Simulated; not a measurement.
# Band gap of Ta2O5 (Pmmm) from density functionals to GW, part 2 of 2

Aim: the gap of Ta2O5 (Pmmm) at several levels of theory on one structure, with the time that each takes.

Density functionals, hybrids and G0W0, plane waves, PAW. Known limits of the many-body steps: finite bands, screening cutoff and k mesh; no spin-orbit coupling in G0W0.

So far. Step 5 (HSE06+SOC on the 4×4×2 mesh): Over mesh and listed points the gap is 1.415 eV, from k = (0.500, 0.500, 0.500) to k = (0.500, 0.000, 0.000). The least direct gap found is 1.824 eV, at k = (0.500, 0.500, 0.000). HSE06+SOC against HSE06: 1.415 − 1.483 = −0.068 eV, with the same mesh, set of files (read in its fully relativistic form for the spin-orbit run) and cutoff, and both edges at the same k points.

In doubt: masses and optical values from hybrid runs of this build are listed as unsure (steps 7, 8), which bears on the screening that GW takes from such a start.

## 7. G0W0@HSE06, 6×6×4 mesh, 529 empty bands, screening to 190 eV, hard PAW files

This step: G0W0 on HSE06, plane waves, PAW.

File input.yaml:

```yaml
crystal:
  lattice:
    - [3.677, 0.0, 0.0]
    - [0.0, 3.897, 0.0]
    - [0.0, 0.0, 6.217]
  atoms:
    - { symbol: Ta, position: [0.5, 0.0, 0.5] }
    - { symbol: Ta, position: [0.0, 0.0, 0.0] }
    - { symbol: O, position: [0.0, 0.0, 0.3220028454] }
    - { symbol: O, position: [0.0, 0.0, 0.6779971546] }
    - { symbol: O, position: [0.5, 0.5, 0.5] }
    - { symbol: O, position: [0.5, 0.0, 0.0] }
    - { symbol: O, position: [0.0, 0.5, 0.0] }
kpoints:
  mp_grid: { grid: [6, 6, 4] }
hamiltonian:
  xc: hse06
  pseudopotentials: { kind: paw, source: dft }
scf:
  occupations: { method: fixed }
gw:
  n_empty_bands: 529
  ecut_chi: 190.0
  qp_bands: [v2, c2]
  qp_kpoints: band_edges
  screening: { model: contour_deformation }
```

The run is started by

```bash
> dft run input.yaml --threads 4 --pin off --max-ram 138240MiB --backend cuda --events-out ev --progress --plain --runs-dir out --devices 1 --max-vram 26GiB
```

Numbers of over 12 decimals in the logs are rounded to 6 here.

Log:

```text
GPUs: using 1 of 1 available (devices: 1).
[...]
GPU FFT provider: cuFFT
GPU libraries: cuBLAS 13.8.2, cuFFT 12.4.0, cuSOLVER 12.3.4
Crystal: 7 atoms, lattice volume = 89.085 Å³
Basis set: ecut = 930 eV, 5767 PW (Γ)
Bands: 51, of which v1, the nominal top of the filled ones, is band 42 counted from 1 (41 counted from 0)
Symmetry: 8 space group operations
[...]
k-points: 48 of 144
[...]
3    43     11.7933   -10.7626    -5.0399   -15.9117  0.8004    11.9026    11.9025  root
     3    44     12.8510   -13.8864    -4.6524   -18.8521  0.7957    13.1654    13.1642  root
[...]
47    41      8.8995   -26.0719     4.1155   -22.0179  0.7552     8.9609     8.9610  root
    47    42      9.8377   -26.5596     4.1808   -22.4061  0.7621     9.8650     9.8650  root
    47    43     12.3033   -12.2913    -5.4918   -17.9506  0.7827    12.4712    12.4708  root
    47    44     14.4788   -15.6450    -4.8717   -20.9305  0.7939    14.8947    14.8925  root
[key lines of the parts left out:]
Free energy (F): -36404.900870 eV
Fermi energy:    9.837710 eV
```

The job ended after 10 min (1 × NVIDIA H100 80GB HBM3 (shared by 3 runs) with 4 threads of AMD EPYC 7R13 (Zen 3), shared host; peak memory 7.7 GiB; 16 min of CPU time).

This step gave:

- bands summed: 571
- RPA ε∞ on this mesh (eigenvalues): 3.859, 4.773, 5.386
- plane waves in the screening matrix: 513
- G0W0 gap over the corrected points: 1.710 eV
- k of the valence top: -0.5, -0.5, -0.5
- k of the conduction bottom: -0.5, 0, 0
- starting gap on the mesh: 1.523 eV
- Z at the valence top: 0.7621
- Z at the conduction bottom: 0.8072
- least direct G0W0 gap over the corrected points: 1.995 eV

Over 22 of 48 irreducible mesh points the G0W0 gap is 1.710 eV, from k = (-0.500, -0.500, -0.500) to k = (-0.500, 0.000, 0.000). The HSE06 gap of this run on the mesh is 1.523 eV. The two states that bound the G0W0 gap lie that far apart at the start, so the correction of the gap is 1.710 − 1.523 = +0.187 eV. G0W0@HSE06 against G0W0@PBE with 571 bands (a further run, in the table below): 1.710 − 1.279 = +0.431 eV, with the same mesh, files and cutoffs, and both edges at the same k points. The program's warnings for this run: metallic iterate.

## 8. G0W0@PBE0, 6×6×4 mesh, 529 empty bands, screening to 190 eV, hard PAW files

This step: G0W0 on PBE0, plane waves, PAW.

input.yaml: that of step 7 with these lines changed.

```diff
@@ -16,3 +16,3 @@
 hamiltonian:
-  xc: hse06
+  xc: pbe0
   pseudopotentials: { kind: paw, source: dft }
```

Log:

```text
GPUs: using 1 of 1 available (devices: 1).
[...]
GPU FFT provider: cuFFT
GPU libraries: cuBLAS 13.8.2, cuFFT 12.4.0, cuSOLVER 12.3.4
Crystal: 7 atoms, lattice volume = 89.085 Å³
Basis set: ecut = 930 eV, 5767 PW (Γ)
Bands: 51, of which v1, the nominal top of the filled ones, is band 42 counted from 1 (41 counted from 0)
Symmetry: 8 space group operations
[...]
k-points: 48 of 144
[...]
3    43     12.1513   -10.7326    -4.9012   -15.5011  0.8142    12.0187    12.0185  root
     3    44     13.2208   -13.8477    -4.5352   -18.4336  0.8096    13.2715    13.2714  root
[...]
47    41      8.5033   -26.0803     3.9652   -22.4323  0.7703     8.8194     8.8205  root
    47    42      9.4438   -26.5655     4.0315   -22.8184  0.7764     9.7274     9.7282  root
    47    43     12.6824   -12.2685    -5.3375   -17.5273  0.7981    12.6038    12.6037  root
    47    44     14.8561   -15.6297    -4.7337   -20.5181  0.8076    15.0110    15.0107  root
[key lines of the parts left out:]
Free energy (F): -36400.499750 eV
Fermi energy:    9.443751 eV
```

Elapsed: 9.2 min, on 1 × NVIDIA H100 80GB HBM3 (shared by 3 runs) with 4 threads; peak memory 7.6 GiB.

This step gave:

| Property | Result |
| --- | --- |
| bands summed | 571 |
| RPA ε∞ on this mesh (eigenvalues) | 3.596, 4.431, 4.910 |
| plane waves in the screening matrix | 513 |
| G0W0 gap over the corrected points | 1.944 eV |
| k of the valence top | -0.5, -0.5, -0.5 |
| k of the conduction bottom | -0.5, 0, 0 |
| starting gap on the mesh | 2.265 eV |
| Z at the valence top | 0.7764 |
| Z at the conduction bottom | 0.8202 |
| least direct G0W0 gap over the corrected points | 2.254 eV |

Over 22 of 48 irreducible mesh points the G0W0 gap is 1.944 eV, from k = (-0.500, -0.500, -0.500) to k = (-0.500, 0.000, 0.000). The PBE0 gap of this run on the mesh is 2.265 eV. The two states that bound the G0W0 gap lie that far apart at the start, so the correction of the gap is 1.944 − 2.265 = −0.321 eV. G0W0@PBE0 against G0W0@HSE06 with 571 bands: 1.944 − 1.710 = +0.234 eV, with the same mesh, files and cutoffs, and both edges at the same k points. The program's warnings for this run: coarse exchange mesh; metallic iterate.

## 9. All levels together

Each gap is the least one over the points named; times are wall times on shared hosts, not benchmarks. A G0W0 time includes the run's own self-consistent start. Runs with listed points see these and the mesh alone, so an edge that moves elsewhere is missed. Rows marked * are further runs, not shown as steps, whose inputs differ from the G0W0 step on the same start in the columns given; solver thresholds can differ too. Symmetry makes (0.500, 0.500, 0.500) and (-0.500, -0.500, -0.500) one point. Symmetry makes (0.500, 0.000, 0.000) and (-0.500, 0.000, 0.000) one point.

| level | mesh | files, cutoff | bands summed, screening | points | gap (eV) | valence top | conduction bottom | least direct gap (eV) | time |
| --- | --- | --- | --- | --- | --- | --- | --- | --- | --- |
| PBE | 6×6×4 | soft_1 PAW, 420 eV | - | mesh and path | 0.312 | (0.500, 0.500, 0.500) | (0.500, 0.000, 0.000) | 0.434 | 14 s |
| PBE+SOC | 6×6×4 | soft_1 PAW, 420 eV | - | mesh and listed points | 0.192 | (0.500, 0.500, 0.500) | (0.500, 0.000, 0.000) | 0.437 | 12 s |
| HSE06 | 4×4×2 | soft_1 PAW, 420 eV | - | mesh and listed points | 1.483 | (0.500, 0.500, 0.500) | (0.500, 0.000, 0.000) | 1.825 | 13 s |
| HSE06+SOC | 4×4×2 | soft_1 PAW, 420 eV | - | mesh and listed points | 1.415 | (0.500, 0.500, 0.500) | (0.500, 0.000, 0.000) | 1.824 | 54 s |
| G0W0@PBE* | 6×6×4 | hard PAW, 930 eV | 275, 110 eV | 27 of 48 irreducible mesh points | 1.169 | (-0.500, -0.500, -0.500) | (-0.500, 0.000, 0.000) | 1.349 | 87 s |
| G0W0@PBE* | 6×6×4 | hard PAW, 930 eV | 571, 190 eV | 27 of 48 irreducible mesh points | 1.279 | (-0.500, -0.500, -0.500) | (-0.500, 0.000, 0.000) | 1.471 | 4.6 min |
| G0W0@PBE | 6×6×4 | hard PAW, 930 eV | 939, 270 eV | 27 of 48 irreducible mesh points | 1.357 | (-0.500, -0.500, -0.500) | (-0.500, 0.000, 0.000) | 1.558 | 10 min |
| G0W0@PBE* | 8×8×4 | hard PAW, 930 eV | 275, 110 eV | 35 of 75 irreducible mesh points | 1.169 | (-0.500, -0.500, -0.500) | (-0.500, 0.000, 0.000) | 1.351 | 4.2 min |
| G0W0@HSE06 | 6×6×4 | hard PAW, 930 eV | 571, 190 eV | 22 of 48 irreducible mesh points | 1.710 | (-0.500, -0.500, -0.500) | (-0.500, 0.000, 0.000) | 1.995 | 10 min |
| G0W0@PBE0 | 6×6×4 | hard PAW, 930 eV | 571, 190 eV | 22 of 48 irreducible mesh points | 1.944 | (-0.500, -0.500, -0.500) | (-0.500, 0.000, 0.000) | 2.254 | 9.2 min |

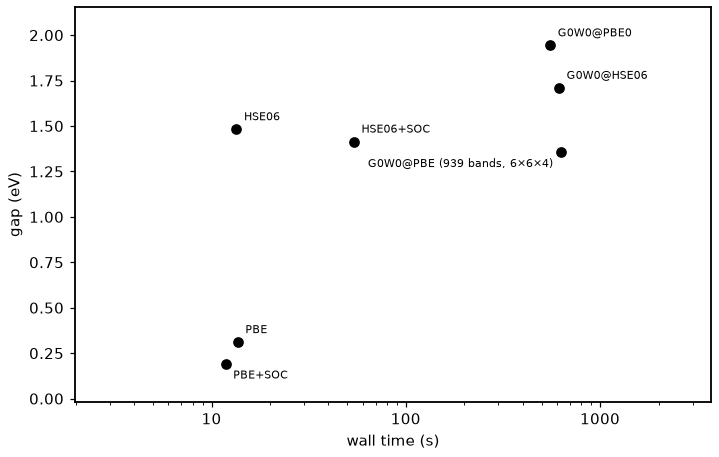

Gap against wall time for the runs shown as steps.

## 10. Results

```json
{"PBE, over mesh and path": "0.312 eV", "PBE+SOC, over mesh and listed points": "0.192 eV", "HSE06, over mesh and listed points": "1.483 eV", "HSE06+SOC, over mesh and listed points": "1.415 eV", "G0W0@PBE (939 bands, 6×6×4), over 27 of 48 irreducible mesh points": "1.357 eV", "G0W0@HSE06, over 22 of 48 irreducible mesh points": "1.710 eV", "G0W0@PBE0, over 22 of 48 irreducible mesh points": "1.944 eV", "known limits": "finite bands, screening cutoff and k mesh; no spin-orbit coupling in G0W0"}
```

In words: The rows run from 0.192 eV (PBE+SOC) to 1.944 eV (G0W0@PBE0). They differ in mesh, files, plane-wave cutoff, bands and screening cutoff of G0W0 and the points over which the gap was sought as well as in level, so only pairs that share these are like for like. PBE+SOC against PBE: 0.192 − 0.312 = −0.120 eV, with the same mesh, set of files (read in its fully relativistic form for the spin-orbit run) and cutoff, and both edges at the same k points. The spin-orbit run sees mesh and listed points alone, so its gap is an upper bound: the coupling can move an edge off these points, and the change over the zone, its sign included where it is small, is not known. HSE06+SOC against HSE06: 1.415 − 1.483 = −0.068 eV, with the same mesh, set of files (read in its fully relativistic form for the spin-orbit run) and cutoff, and both edges at the same k points. The spin-orbit run sees mesh and listed points alone, so its gap is an upper bound: the coupling can move an edge off these points, and the change over the zone, its sign included where it is small, is not known. G0W0@HSE06 against G0W0@PBE with 571 bands: 1.710 − 1.279 = +0.431 eV, with the same mesh, files and cutoffs, and both edges at the same k points. G0W0@PBE0 against G0W0@HSE06 with 571 bands: 1.944 − 1.710 = +0.234 eV, with the same mesh, files and cutoffs, and both edges at the same k points. G0W0@PBE (939 bands, 6×6×4) moves the gap of its own start on the mesh by 1.357 − 0.328 = +1.029 eV, between the same two levels. Both edges that PBE shows over mesh and path lie at k points where levels were corrected. Levels at other points were not corrected, so a lower G0W0 gap elsewhere in the zone is not ruled out. G0W0@HSE06 moves the gap of its own start on the mesh by 1.710 − 1.523 = +0.187 eV, between the same two levels. Both edges that HSE06 shows over mesh and listed points lie at k points where levels were corrected. Levels at other points were not corrected, so a lower G0W0 gap elsewhere in the zone is not ruled out. G0W0@PBE0 moves the gap of its own start on the mesh by 1.944 − 2.265 = −0.321 eV, between the same two levels. No PBE0 run over points off the mesh is shown, so for G0W0@PBE0 the gap over the whole zone is not known. What spin-orbit coupling does to the G0W0 levels was not computed, so no sum with the G0W0 gap is formed. For G0W0@PBE: from 275 bands and 110 eV to 939 bands and 270 eV the gap moves by 1.357 − 1.169 = +0.188 eV (rung by rung 1.169, 1.279, 1.357 eV); bands and screening cutoff rise together, so their parts are not told apart. A line in one over the bands through the two highest rungs gives 1.357 + (1.357 − 1.279) × 571 / (939 − 571) = 1.478 eV, and through the pair below 1.279 + (1.279 − 1.169) × 275 / (571 − 275) = 1.381 eV. The two differ by 0.097 eV, not under the 0.030 eV asked, so the law does not hold well over these rungs and the limit is not known. The other G0W0 rows are shown at one basis each (571 bands), so their distance from the limit is not known here. With the 8×8×4 mesh in place of the 6×6×4 mesh and all else as in the G0W0@PBE row with 275 bands, the gap differs by 1.169 − 1.169 = +0.000 eV, and that of the start by 0.330 − 0.328 = +0.002 eV. For G0W0@HSE06: the program's warnings for this run: metallic iterate. For G0W0@PBE0: the program's warnings for this run: coarse exchange mesh; metallic iterate. The G0W0 runs are scalar-relativistic. G0W0 is shown with one set of atomic data (hard PAW), so the error from the files is not known here.

[Paths, hosts, dates, memory and timing lines, banners, echoed tables and standing remarks are left out of the program output.]

[Logs are printed without paths, hosts, clocks, repeated set-up lines and the standing remarks that a program may print on its own settings, such as how far it seeks lower states.]

[Runs of the session that timed out or met a known fault of the program may be left out.]

[Cells called generated may have been cut or substituted from an entry of the Crystallography Open Database or the Materials Project.]

[Hosts, paths, dates, database ids (printed as entryN), source tags and the programs' standing remarks are cut or masked in the printed files.]

[Where an RPA ε∞ is given, it is that of the G0W0 mesh and is not shown converged in it. Names of k-points follow the symmetry that the program found, which can be lower than the space group named. Band edges on a path are those of the sampled points; other points can move an edge, and change direct to indirect where valleys lie close.]

[Hybrid gaps are those of their k-mesh and are not shown converged in it.]
